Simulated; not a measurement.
**The complex V_O-Pb_Li in Li2O (Fm-3m) at charge −1**

Wanted: the geometry of V_O-Pb_Li at charge −1 in Li2O (Fm-3m), and the states that it brings. We take a cell of 81 host atoms with 1 site emptied and Pb put on another atom's site.

Main program and level: unnamed code; plane-wave PAW DFT, PBEsol; relaxation and single points of a defect supercell at fixed charge in a uniform background.

## 1. Set-up

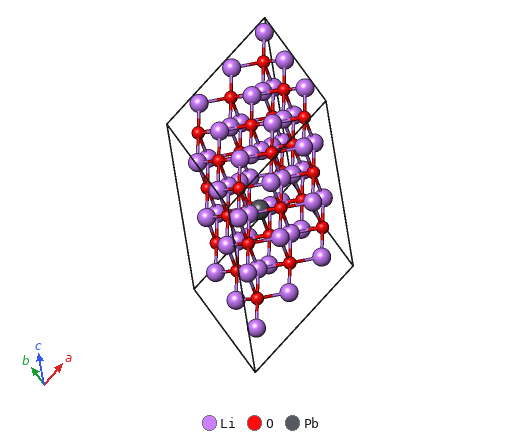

Start, viewed slightly off an axis; lithium purple, oxygen red, lead dark grey.

The cell holds 80 atoms: 53 Li, 26 O and 1 Pb. Its edges and angles: a = 9.712 Å, b = 9.712 Å, c = 9.712 Å, α = 60.0°, β = 60.0°, γ = 60.0°. It derives from Li2O (space group Fm-3m). Nearest the centre at fractional (0.625, 0.292, 0.625): Pb31 at 0.99 Å, Li62 at 1.90 Å, Li68 at 1.90 Å, Li44 at 1.90 Å, Li58 at 2.49 Å, O63 at 2.49 Å, Li40 at 2.49 Å, O45 at 2.49 Å. The cell carries charge −1.

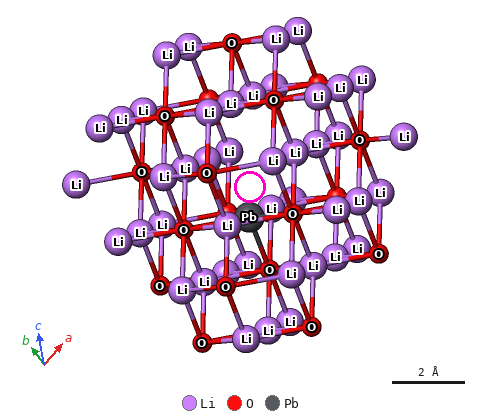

The atoms within 5 Å of the centre. A ring marks the centre wherever it is empty.

The host's dielectric constants go in as inputs: 2.94 for the electrons alone, 7.44 with the ions, from a response run on this crystal (DFPT, PBEsol) at that run's own cell.

The cell's shortest repeat is 9.7 Å.

The run is spin-polarised, with the moment locked to 2 μB.

## 2. Relaxing the atoms, PBEsol

Random displacements of about 0.05 Å break the site symmetry at the start, so that the relaxation can reach a distorted minimum if there is one. Forces are taken at one point at (¼, ¼, ¼). The cell holds 1 electron more than the neutral one, with a uniform background that keeps it neutral on the whole. The moment is locked at 2 μB to get this spin state; other moments, where tried, are runs of their own.

File qm1_M2.relax/input.yaml:

```yaml
crystal:
  lattice:
    - [0.0, 6.86718926, 6.86718926]
    - [6.86718926, 0.0, 6.86718926]
    - [6.86718926, 6.86718926, 0.0]
  atoms:
    - { symbol: Li, position: [0.25, 0.25, 0.25] }
    - { symbol: Li, position: [0.08333333, 0.08333333, 0.08333333] }
    - { symbol: O, position: [0.0, 0.0, 0.0] }
    - { symbol: Li, position: [0.25, 0.25, 0.58333333] }
    - { symbol: Li, position: [0.08333333, 0.08333333, 0.41666667] }
    - { symbol: O, position: [0.0, 0.0, 0.33333333] }
    - { symbol: Li, position: [0.25, 0.25, 0.91666667] }
    - { symbol: Li, position: [0.08333333, 0.08333333, 0.75] }
    - { symbol: O, position: [0.0, 0.0, 0.66666667] }
    - { symbol: Li, position: [0.25, 0.58333333, 0.25] }
    - { symbol: Li, position: [0.08333333, 0.41666667, 0.08333333] }
    - { symbol: O, position: [0.0, 0.33333333, 0.0] }
    - { symbol: Li, position: [0.25, 0.58333333, 0.58333333] }
    - { symbol: Li, position: [0.08333333, 0.41666667, 0.41666667] }
    - { symbol: O, position: [0.0, 0.33333333, 0.33333333] }
    - { symbol: Li, position: [0.25, 0.58333333, 0.91666667] }
    - { symbol: Li, position: [0.08333333, 0.41666667, 0.75] }
    - { symbol: O, position: [0.0, 0.33333333, 0.66666667] }
    - { symbol: Li, position: [0.25, 0.91666667, 0.25] }
    - { symbol: Li, position: [0.08333333, 0.75, 0.08333333] }
    - { symbol: O, position: [0.0, 0.66666667, 0.0] }
    - { symbol: Li, position: [0.25, 0.91666667, 0.58333333] }
    - { symbol: Li, position: [0.08333333, 0.75, 0.41666667] }
    - { symbol: O, position: [0.0, 0.66666667, 0.33333333] }
    - { symbol: Li, position: [0.25, 0.91666667, 0.91666667] }
    - { symbol: Li, position: [0.08333333, 0.75, 0.75] }
    - { symbol: O, position: [0.0, 0.66666667, 0.66666667] }
    - { symbol: Li, position: [0.58333333, 0.25, 0.25] }
    - { symbol: Li, position: [0.41666667, 0.08333333, 0.08333333] }
    - { symbol: O, position: [0.33333333, 0.0, 0.0] }
    - { symbol: Pb, position: [0.58333333, 0.25, 0.58333333] }
    - { symbol: Li, position: [0.41666667, 0.08333333, 0.41666667] }
    - { symbol: O, position: [0.33333333, 0.0, 0.33333333] }
    - { symbol: Li, position: [0.58333333, 0.25, 0.91666667] }
    - { symbol: Li, position: [0.41666667, 0.08333333, 0.75] }
    - { symbol: O, position: [0.33333333, 0.0, 0.66666667] }
    - { symbol: Li, position: [0.58333333, 0.58333333, 0.25] }
    - { symbol: Li, position: [0.41666667, 0.41666667, 0.08333333] }
    - { symbol: O, position: [0.33333333, 0.33333333, 0.0] }
    - { symbol: Li, position: [0.58333333, 0.58333333, 0.58333333] }
    - { symbol: Li, position: [0.41666667, 0.41666667, 0.41666667] }
    - { symbol: O, position: [0.33333333, 0.33333333, 0.33333333] }
    - { symbol: Li, position: [0.58333333, 0.58333333, 0.91666667] }
    - { symbol: Li, position: [0.41666667, 0.41666667, 0.75] }
    - { symbol: O, position: [0.33333333, 0.33333333, 0.66666667] }
    - { symbol: Li, position: [0.58333333, 0.91666667, 0.25] }
    - { symbol: Li, position: [0.41666667, 0.75, 0.08333333] }
    - { symbol: O, position: [0.33333333, 0.66666667, 0.0] }
    - { symbol: Li, position: [0.58333333, 0.91666667, 0.58333333] }
    - { symbol: Li, position: [0.41666667, 0.75, 0.41666667] }
    - { symbol: O, position: [0.33333333, 0.66666667, 0.33333333] }
    - { symbol: Li, position: [0.58333333, 0.91666667, 0.91666667] }
    - { symbol: Li, position: [0.41666667, 0.75, 0.75] }
    - { symbol: O, position: [0.33333333, 0.66666667, 0.66666667] }
    - { symbol: Li, position: [0.91666667, 0.25, 0.25] }
    - { symbol: Li, position: [0.75, 0.08333333, 0.08333333] }
    - { symbol: O, position: [0.66666667, 0.0, 0.0] }
    - { symbol: Li, position: [0.91666667, 0.25, 0.58333333] }
    - { symbol: Li, position: [0.75, 0.08333333, 0.41666667] }
    - { symbol: O, position: [0.66666667, 0.0, 0.33333333] }
    - { symbol: Li, position: [0.91666667, 0.25, 0.91666667] }
    - { symbol: Li, position: [0.75, 0.08333333, 0.75] }
    - { symbol: O, position: [0.66666667, 0.0, 0.66666667] }
    - { symbol: Li, position: [0.91666667, 0.58333333, 0.25] }
    - { symbol: Li, position: [0.75, 0.41666667, 0.08333333] }
    - { symbol: O, position: [0.66666667, 0.33333333, 0.0] }
    - { symbol: Li, position: [0.91666667, 0.58333333, 0.58333333] }
    - { symbol: Li, position: [0.75, 0.41666667, 0.41666667] }
    - { symbol: O, position: [0.66666667, 0.33333333, 0.33333333] }
    - { symbol: Li, position: [0.91666667, 0.58333333, 0.91666667] }
    - { symbol: Li, position: [0.75, 0.41666667, 0.75] }
    - { symbol: Li, position: [0.91666667, 0.91666667, 0.25] }
    - { symbol: Li, position: [0.75, 0.75, 0.08333333] }
    - { symbol: O, position: [0.66666667, 0.66666667, 0.0] }
    - { symbol: Li, position: [0.91666667, 0.91666667, 0.58333333] }
    - { symbol: Li, position: [0.75, 0.75, 0.41666667] }
    - { symbol: O, position: [0.66666667, 0.66666667, 0.33333333] }
    - { symbol: Li, position: [0.91666667, 0.91666667, 0.91666667] }
    - { symbol: Li, position: [0.75, 0.75, 0.75] }
    - { symbol: O, position: [0.66666667, 0.66666667, 0.66666667] }
  host:
    repeats: [3, 3, 3]
    atoms:
      - { symbol: Li, position: [0.75, 0.75, 0.75] }
      - { symbol: Li, position: [0.25, 0.25, 0.25] }
      - { symbol: O, position: [0.0, 0.0, 0.0] }
total_charge: -1
basis:
  ecutwfc: 420
  xc_grid: 2
hamiltonian:
  xc: pbesol
  pseudopotentials: { kind: paw, paw: { folder: soft_1 }, xc_functional: pbe }
kpoints:
  mp_grid: { grid: [1, 1, 1], shift: [0.25, 0.25, 0.25] }
magnetization:
  spin_polarized: true
  initial_magnetization: 2
  spin_locking: { lock_magnetization: hard }
scf:
  occupations: { method: fixed }
  max_iter: 60
output:
  forces: true
  charged_corrections:
    epsilon: 2.94
    static_epsilon: 7.44
    defect_position: [0.625, 0.291667, 0.625]
relax:
  f_tol: 0.02
  max_steps: 80
  random_displacement: { amplitude: 0.05, seed: 6906 }
checkpoint:
  write: "../qm1_M2.relax.run"
  compress: false
  write_wavefunctions: true
  write_every: 100000
```

Command:

```bash
$ dft run input.yaml --threads 4 --pin off --max-ram 7536MiB --backend cpu --events-out ev --progress --plain --runs-dir out
```

Numbers of over 12 decimals in the logs are rounded to 6 here.

Log:

```text
[... repeated set-up lines and file paths are left out, and long positions are rounded to six places ...]
Engine: dft, aarch64-unknown-linux-gnu
Pseudopotentials: kind: paw
Pseudopotential: Li, paw, valence charge 3, recommended cutoff 420 eV (normal), soft_1/Li.paw
Pseudopotential: O, paw, valence charge 6, recommended cutoff 420 eV (normal), soft_1/O.paw
Pseudopotential: Pb, paw, valence charge 14, recommended cutoff 420 eV (normal), soft_1/Pb.paw
Functional definition: PBEsol
  exchange = pbesol_x
  correlation = pbesol_c
Crystal: 80 atoms, lattice volume = 647.690 Å³
Basis set: ecut = 420 eV, 12627 PW (Γ), exchange–correlation on 144×144×144 points (8 copies of the dense FFT grid, shifted against one another)
Bands: 246, of which v1, the nominal top of the filled ones, is band 165 counted from 1 (164 counted from 0)
Symmetry: 1 space group operations
k-points: 1
Non-local potential: Li, projectors of the file, l = 0: 3, l = 1: 2, l = 2: 1
Non-local potential: O, projectors of the file, l = 0: 2, l = 1: 2, l = 2: 1
Non-local potential: Pb, projectors of the file, l = 0: 2, l = 1: 2, l = 2: 2, l = 3: 1
PAW form: soft (Blöchl's): semilocal exchange-correlation on the pseudo side does not see the compensation charge
PAW frozen core: O, regenerated for the run's functional, and the local potential with it (the file was generated under x = pbe(κ = 0.804, μ = 0.219515), c = pbe(β = 0.066725))
PAW frozen core: Pb, regenerated for the run's functional, and the local potential with it (the file was generated under x = pbe(κ = 0.804, μ = 0.219515), c = pbe(β = 0.066725))
PAW one-centre angular grid: Li, 110 points (default); XC on 64 Gauss nodes
PAW one-centre angular grid: O, 110 points (default); XC on 64 Gauss nodes
PAW one-centre angular grid: Pb, 590 points (default); XC on 64 Gauss nodes
Initial density: superposition of atomic densities (chi_scale 0.1, normalization cell, long waves kept (reshape's long-wave potential 0.18 eV rms))
Starting moments: Σ|m| = 2 μB on 80 of 80 sites
Initial wavefunctions: pseudopotential atomic-orbital guess
Functional: x = pbesol(κ = 0.804, μ = 0.123457), c = pbesol(β = 0.046)
SCF iter   1: F=—  HF=-37157.132796 eV  |F-HF|=—  |Δ(HF+E_count)|=         —  Δρ=2.82e-2 (↑2.51e-2 ↓2.82e-2)  dr2=2.07e1  dr2_m=1.57e-1  M=2.000 μB ∫|m|=2.008 μB  β_m=0.30  ethr=3.10e-3  ⟨swp⟩=5.0  Hψ=1678  notcnv=0  defer=152
preconditioner: auto → Resta (q_TF=auto, 2.438 Å⁻¹)  ε∞=3.0  [insulator: Δε(μ)=0.368 eV  Ē_g=15.540 eV  n_scr=168 (ndim 8)  ℏωp=21.7 eV  f_vac=0.000  ε∞_Penn≈3.0]
spin=Collinear: Resta preconditioning applied to the charge; magnetization (m = ρ↑ − ρ↓) channel mixes plain (no charge-response kernel on spin).
SCF iter   2: F=—  HF=-37155.075264 eV  |F-HF|=—  |Δ(HF+E_count)|=    2.06e0  Δρ=1.91e-2 (↑1.62e-2 ↓1.91e-2)  dr2=6.33e0  dr2_m=7.91e-2  M=2.000 μB ∫|m|=2.007 μB  β_m=0.47  ethr=3.10e-3  ⟨swp⟩=3.0  Hψ=687  notcnv=0  defer=155
SCF iter   3: F=—  HF=-37156.148170 eV  |F-HF|=—  |Δ(HF+E_count)|=    1.07e0  Δρ=8.74e-3 (↑7.59e-3 ↓8.74e-3)  dr2=1.39e0  dr2_m=9.41e-3  M=2.000 μB ∫|m|=2.024 μB  β_m=0.56  ethr=1.92e-3  ⟨swp⟩=3.0  Hψ=512  notcnv=0  defer=156
SCF iter   4: F=—  HF=-37156.354769 eV  |F-HF|=—  |Δ(HF+E_count)|=   2.07e-1  Δρ=2.36e-3 (↑2.36e-3 ↓2.30e-3)  dr2=1.46e-1  dr2_m=2.37e-3  M=2.000 μB ∫|m|=2.062 μB  β_m=0.54  ethr=4.21e-4  ⟨swp⟩=3.0  Hψ=680  notcnv=0  defer=156
SCF iter   5: F=—  HF=-37156.350661 eV  |F-HF|=—  |Δ(HF+E_count)|=   4.11e-3  Δρ=9.61e-4 (↑9.61e-4 ↓8.34e-4)  dr2=1.76e-2  dr2_m=8.85e-4  M=2.000 μB ∫|m|=2.067 μB  β_m=0.75  ethr=4.43e-5  ⟨swp⟩=3.0  Hψ=652  notcnv=0  defer=158
SCF iter   6: F=—  HF=-37156.364684 eV  |F-HF|=—  |Δ(HF+E_count)|=   1.40e-2  Δρ=5.78e-4 (↑5.63e-4 ↓5.78e-4)  dr2=6.49e-3  dr2_m=7.57e-5  M=2.000 μB ∫|m|=2.069 μB  β_m=0.63  ethr=5.32e-6  ⟨swp⟩=3.5  Hψ=661  notcnv=0  defer=158
SCF iter   7: F=—  HF=-37156.364542 eV  |F-HF|=—  |Δ(HF+E_count)|=   1.42e-4  Δρ=1.17e-4 (↑1.05e-4 ↓1.17e-4)  dr2=1.66e-4  dr2_m=2.16e-5  M=2.000 μB ∫|m|=2.068 μB  β_m=0.75  ethr=1.97e-6  ⟨swp⟩=2.0  Hψ=720  notcnv=0  defer=158
SCF iter   8: F=—  HF=-37156.364690 eV  |F-HF|=—  |Δ(HF+E_count)|=   1.48e-4  Δρ=6.44e-5 (↑6.44e-5 ↓5.01e-5)  dr2=7.50e-5  dr2_m=3.75e-6  M=2.000 μB ∫|m|=2.068 μB  β_m=0.72  ethr=5.03e-8  ⟨swp⟩=3.0  Hψ=645  notcnv=0  defer=158
SCF iter   9: F=—  HF=-37156.364693 eV  |F-HF|=—  |Δ(HF+E_count)|=   3.72e-6  Δρ=2.65e-5 (↑2.30e-5 ↓2.65e-5)  dr2=1.09e-5  dr2_m=8.30e-7  M=2.000 μB ∫|m|=2.068 μB  β_m=0.70  ethr=2.27e-8  ⟨swp⟩=2.5  Hψ=642  notcnv=0  defer=158
SCF iter  10: F=—  HF=-37156.364695 eV  |F-HF|=—  |Δ(HF+E_count)|=   1.66e-6  Δρ=8.71e-6 (↑7.80e-6 ↓8.71e-6)  dr2=7.83e-7  dr2_m=1.98e-7  M=2.000 μB ∫|m|=2.068 μB  β_m=0.74  ethr=3.03e-9  ⟨swp⟩=4.5  Hψ=1217  notcnv=0
SCF iter  11: F=—  HF=-37156.364696 eV  |F-HF|=—  |Δ(HF+E_count)|=   5.63e-7  Δρ=3.62e-6 (↑3.62e-6 ↓3.08e-6)  dr2=1.63e-7  dr2_m=4.39e-8  M=2.000 μB ∫|m|=2.068 μB  β_m=0.82  ethr=2.37e-10  ⟨swp⟩=3.5  Hψ=996  notcnv=0
SCF iter  12: F=-37156.364696 eV  HF=-37156.364696 eV  |F-HF|=1.73e-8  |Δ(HF+E_count)|=   1.35e-7  Δρ=1.68e-6 (↑1.68e-6 ↓1.51e-6)  dr2=4.00e-8  dr2_m=4.35e-9  M=2.000 μB ∫|m|=2.068 μB  ethr=4.93e-11  ⟨swp⟩=3.0  Hψ=827  notcnv=0
[...]
relax step  17: F+E_penalty+E_count = -37164.04720506 eV  Δ(F+E_penalty+E_count) = -3.021e-3 eV  max|allowed force component| = 3.320e-2 eV/Å  Δτ_max = 0.0091 Å  (10 SCF iters, accepted)
relax step  18: F+E_penalty+E_count = -37164.05066950 eV  Δ(F+E_penalty+E_count) = -3.464e-3 eV  max|allowed force component| = 4.181e-2 eV/Å  Δτ_max = 0.0239 Å  (8 SCF iters, dr2 threshold 4.16e-7 eV, accepted)
relax step  19: F+E_penalty+E_count = -37164.03491119 eV  Δ(F+E_penalty+E_count) = +1.576e-2 eV  max|allowed force component| = 1.572e-1 eV/Å  Δτ_max = 0.1138 Å  (9 SCF iters, dr2 threshold 6.60e-7 eV, rejected (line search))
relax step  20: F+E_penalty+E_count = -37164.05352281 eV  Δ(F+E_penalty+E_count) = -2.853e-3 eV  max|allowed force component| = 2.352e-2 eV/Å  Δτ_max = 0.0296 Å  (9 SCF iters, accepted)
relax step  21: F+E_penalty+E_count = -37164.05417955 eV  Δ(F+E_penalty+E_count) = -6.567e-4 eV  max|allowed force component| = 2.700e-2 eV/Å  Δτ_max = 0.0315 Å  (9 SCF iters, accepted)
[...]
relax step  22: F+E_penalty+E_count = -37164.05481716 eV  Δ(F+E_penalty+E_count) = -6.376e-4 eV  max|allowed force component| = 7.219e-3 eV/Å  Δτ_max = 0.0135 Å  (8 SCF iters, accepted)
NSCF: frozen V_eff on 1 k-points
the band table was solved once a step of the walk had ended and its energy, with any forces and stress, was formed, with the checks that follow a solve (2390 applications of the Hamiltonian). They found nothing against the state; [...]
SCF converged after 8 iterations
Stability checked in part: among states of this total moment the steps that led to this state did not find it unstable. No probe was made; neither looks for a lower state of another moment (fixed_total_moment; see scf.lower_state_search)
Magnetization: 2.0000 μB (166.0000 up, 164.0000 down)
Absolute magnetization: 2.1070 μB (∫|ρ↑−ρ↓|, with the PAW one-centre terms)
Spin contamination: 0.0053 ħ² per cell (⟨S²⟩ above its minimum at these occupations)
Per-site moments (μB) at R_I (Å): [(0.000718444, 0.793706), (8.221431205959413e-5, 0.793109), (-1.1250209622583161e-5, 0.791872), [... 77 left out ...]
Free energy (F): -37164.054817 eV
Harris-Foulkes:  -37164.054817 eV  (|F-HF|=2.06e-9)
Internal energy: -37164.054817 eV  (E = F + TS)
E sigma→0 (E₀):  -37164.054817 eV
Fermi energy:    6.695007 (↑ 6.406270, ↓ 6.695007) eV
--- Per-component energies (eV) ---
  E_band       = -4479.595513
  E_kinetic    = 5672.603463
  E_local      = -15913.863455  (includes V_loc(G=0)·N_el)
  E_nonlocal   = 668.362759
  E_hartree    = 5288.953557
  E_xc         = -2581.100579
  E_vxc        = -3199.094430  (∫ρ·V_xc dr)
  E_paw        = -15534.166812  (= ΣΔE_a)
  E_vpaw       = -2285.544993  (= ΣTr[D̂ρ^β])
  E_aug_tail   = 0.034887  (compensation charges beyond the density's cutoff)
  E_ewald      = -14765.858293
  E_core_change = 0.979656  (= ΣΔE_core)
  E_smearing   = -0.000000  (= −TS)
  E_closure    = 0.000000  (closes the sum)
  E_deformation_potential = -18.112624  (in the stress; not in F)
  Σ components = -37164.054817   (vs F -37164.054817, Δ=0.00e0)
--- Forces (eV/Å), atoms counted from 1 ---
  atom   1  Li    -0.00027080     0.00024255    -0.00030250
  atom   2  Li     0.00081266    -0.00326207     0.00100410
  [... 28 atoms left out ...]
  atom  31  Pb     0.00370382    -0.00721900     0.00411684
  [... 2 atoms left out ...]
  atom  34  Li     0.00044648     0.00251244    -0.00299981
  [... 5 atoms left out ...]
  atom  40  Li    -0.00166473    -0.00463281    -0.00148607
  [... 3 atoms left out ...]
  atom  44  Li     0.00126946     0.00009762     0.00178589
  atom  45  O     -0.00234481    -0.00194745    -0.00164634
  [... 12 atoms left out ...]
  atom  58  Li    -0.00321210     0.00253172     0.00043633
  [... 3 atoms left out ...]
  atom  62  Li    -0.00118085     0.00041076    -0.00156661
  atom  63  O     -0.00004385     0.00013586    -0.00023468
  [... 4 atoms left out ...]
  atom  68  Li     0.00178773    -0.00062613    -0.00024038
  atom  69  O     -0.00270208    -0.00309927    -0.00186692
  [... 11 atoms left out ...]
  max |Σ_I F_I| component: 1.25e-5 eV/Å
--- Charged-cell corrections in eV (Makov–Payne, q = -1.000 e, ε = 7.440) ---
  F (periodic)     = -37164.054817  (uncorrected; the corrections below are reported, never added to it)
  E_corr1          = +0.323047  (monopole, q²α_M/2εL)
  F Makov-Payne    = -37163.731770  (F + E_corr1; no measured alignment; for a localised charge, not one spread in a band: unchecked)
  no potential alignment in this run, which stands beside a crystal: run the host's input off dft write-host-input, and read the two finished runs by dft place-levels (neither reads a slab, a wire or a sheet, whose cell leaves a vacuum)
--- Band table (eV) ---
  k-point 0 ↑: bands = ["-39.0775", "-39.0264", "-39.0087", "-39.0002", [... 238 left out ...] "16.5464", "16.5632", "16.6187", "16.6415"]
  k-point 0 ↓: bands = ["-39.0770", "-39.0245", "-39.0085", "-38.9982", [... 238 left out ...] "16.6040", "16.6113", "16.6507", "16.6708"]
--- Relaxed structure (22 steps of the walk, 20 accepted, 0 SCFs on fresh bases) ---
  F+E_penalty+E_count = -37164.05481716 eV   max|allowed force component| = 7.219e-3 eV/Å
  atoms:
    - { symbol: Li, position: [0.250958, 0.246504, 0.250923] }
    - { symbol: Li, position: [0.083990, 0.076821, 0.084042] }
    [... 28 atoms left out ...]
    - { symbol: Pb, position: [0.627504, 0.308166, 0.627486] }
    [... 2 atoms left out ...]
    - { symbol: Li, position: [0.577150, 0.237064, 0.936974] }
    [... 5 atoms left out ...]
    - { symbol: Li, position: [0.571787, 0.609614, 0.571833] }
    [... 3 atoms left out ...]
    - { symbol: Li, position: [0.343907, 0.442578, 0.775111] }
    - { symbol: O, position: [0.289048, 0.340612, 0.682550] }
    [... 12 atoms left out ...]
    - { symbol: Li, position: [0.936988, 0.237041, 0.577141] }
    [... 3 atoms left out ...]
    - { symbol: Li, position: [0.774940, 0.025273, 0.774886] }
    - { symbol: O, position: [0.676182, -0.029970, 0.676170] }
    [... 4 atoms left out ...]
    - { symbol: Li, position: [0.775237, 0.442603, 0.343920] }
    - { symbol: O, position: [0.682542, 0.340581, 0.289222] }
    [... 11 atoms left out ...]
```

It took 4.9 min on 4 threads of Arm Neoverse V2, shared host; peak memory 2.1 GiB.

[end of part 1 of 2]

[Logs are printed without paths, hosts, clocks, repeated set-up lines and the standing remarks that a program may print on its own settings, such as how far it seeks lower states.]

[Hosts, paths, dates, database ids (printed as entryN), source tags and the programs' standing remarks are cut or masked in the printed files.]

[A defect's name tells the site on which it was built; relaxed atoms can leave that site.]

[For some hosts the program warned that the k-mesh of the response run may be too coarse for force constants and the static dielectric constant; such warnings are not shown here.]
